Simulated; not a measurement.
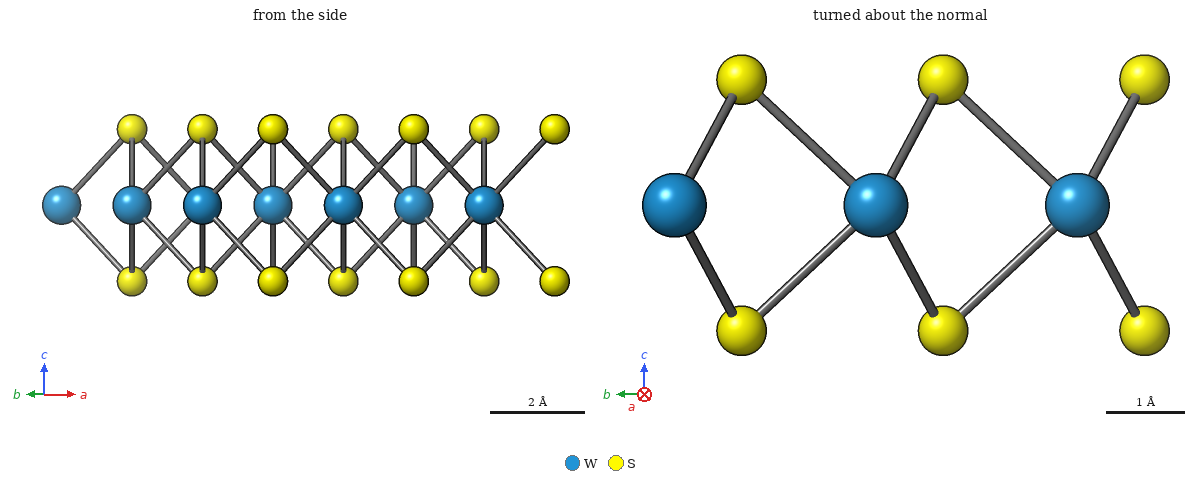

A ball-and-stick picture of a periodic sheet, seen from the side and turned about the normal. The surface normal points up in side views; the vacuum is left out. 3×3 cells are drawn in the plane, with atoms at the edges repeated.

The cell holds 1 W, 2 S.

Question: Which atoms terminate the two faces?

Answer: The top face ends in S, the bottom face in S. The two faces are alike.

Question: What is the thickness of the slab?

Answer: About 3.2 Å from the lowest to the highest atom.

Question: How are the atomic planes stacked?

Answer: Three planes: S / W / S.

Question: Describe the coordination and connectivity.

Answer: Each W is bonded to six S in a trigonal prismatic arrangement at about 2.4 Å. Each S has three W in a trigonal pyramidal arrangement at about 2.4 Å. Not all metal-metal contacts are counted. The bonds build WS2 layers parallel to the surface.

Origin of the cell: a structure listed in the Materials Project. The cell was then strained or its atoms displaced on purpose. A calculation with the program used it as input.

Run time: the run behind this (3 atoms in its input, 3 SCF iterations) took 13 s on one thread of Intel Xeon Platinum 8488C (Sapphire Rapids), with a peak memory of 0.42 GiB. The host was shared with other jobs. The program was a development build.
